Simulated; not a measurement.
# Bi: crystal structure

Bi (space group Cmce, No. 64), with a = 10.984 Å, b = 6.506 Å and c = 6.529 Å. This is the relaxed structure, by PBEsol with D3(BJ) dispersion.

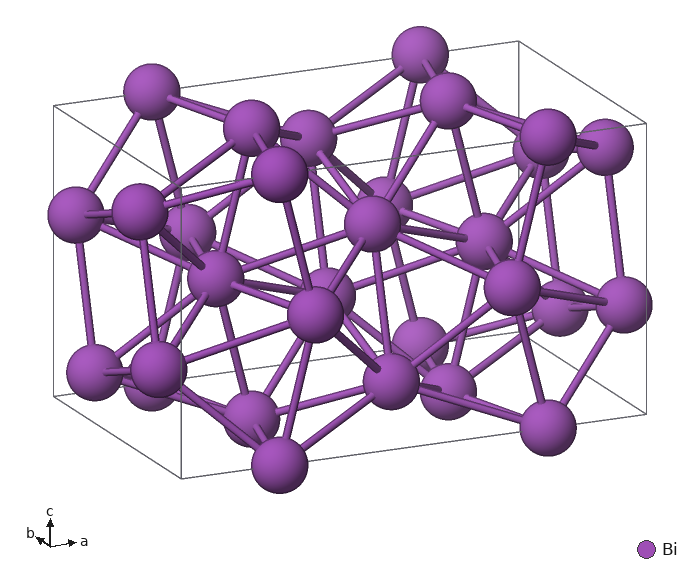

The frame is the conventional cell.

Of the 16 Bi atoms in the cell, 8 have ten Bi neighbours, eight at 3.33–3.37 Å and two at 3.56 Å. The other 8 have 11 Bi neighbours, 3.23–3.56 Å away.

The conventional cell holds 16 formula units in 466.6 Å³, which makes a density of 11.90 g/cm³. This is not the usual form of Bi, which has the space group R3̄m.

Measured cost: 37 s on 8 threads of Intel Xeon Platinum 8488C (Sapphire Rapids), shared host (cell relaxation, PBEsol+D3(BJ), Bi, 8 atoms, k-mesh 6×6×6, cutoff 420 eV).
